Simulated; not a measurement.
# Relaxation around Se on the In site in In₂Si₂O₇

Se on the In site in In₂Si₂O₇, a crystal with space group C2/m: neutral, in a supercell of 44 atoms whose total spin moment was set to 1 μB. The atoms were relaxed with r²SCAN.

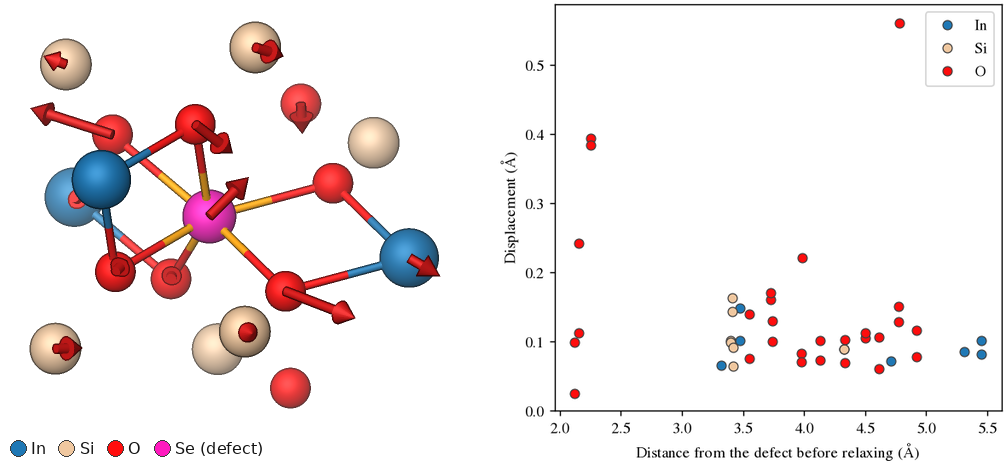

Left: the surroundings of the defect before relaxing, with arrows 4 times as long as the displacements. Right: how far each other atom moves.

The nearest neighbours of the Se atom are six O. Some of them move toward it and others away: O from 2.12–2.25 Å to 1.92–2.68 Å. Se itself leaves the site's centre by 0.24 Å. The largest displacement of another atom is 0.56 Å; beyond 3.6 Å, half the shortest distance between a defect and its periodic image, no atom moves by more than 0.57 Å.

Measured cost: 7.6 min on 2 threads of Arm Neoverse V1, shared host (relaxation of atoms, r2SCAN, spin-polarised, In7Si8SeO28, 44 atoms, k-mesh 1×1×1, cutoff 500 eV).
